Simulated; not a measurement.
# Sb on the Ca site in CaF₂: how the atoms around it move

Sb on the Ca site in CaF₂, a crystal with space group Fm3̄m: charge state −1, in a supercell of 81 atoms whose total spin moment was set to 2 μB. The atoms were relaxed with PBEsol.

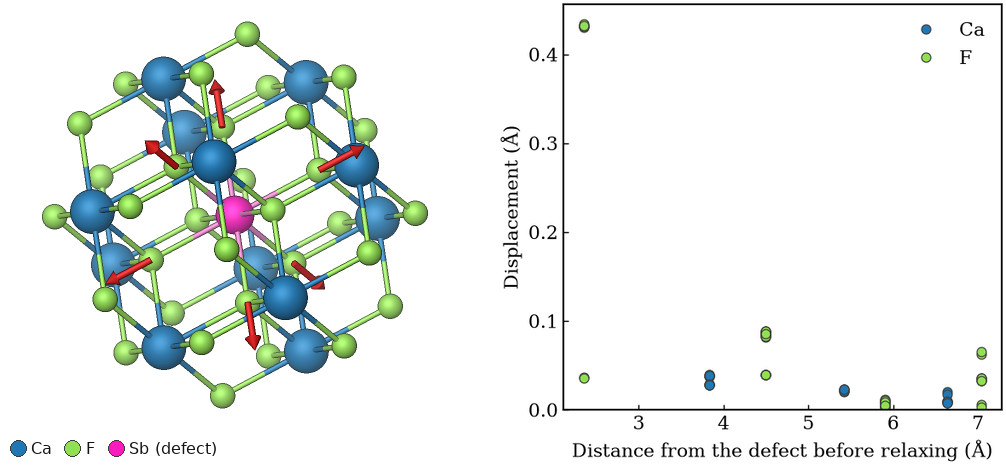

Left: the surroundings of the defect before relaxing, with arrows 3 times as long as the displacements. Right: how far each other atom moves.

The nearest neighbours of the Sb atom are eight F. Some of them move toward it and others away: F from 2.35 Å to 2.31–2.78 Å. The largest displacement of another atom is 0.43 Å; beyond 5.7 Å, half the shortest distance between a defect and its periodic image, no atom moves by more than 0.07 Å.

Measured cost: 4.7 min on 4 threads of Arm Neoverse V2, shared host (relaxation of atoms, PBEsol, spin-polarised, Ca26SbF54, 81 atoms, charge -1, k-mesh 1×1×1, cutoff 420 eV).
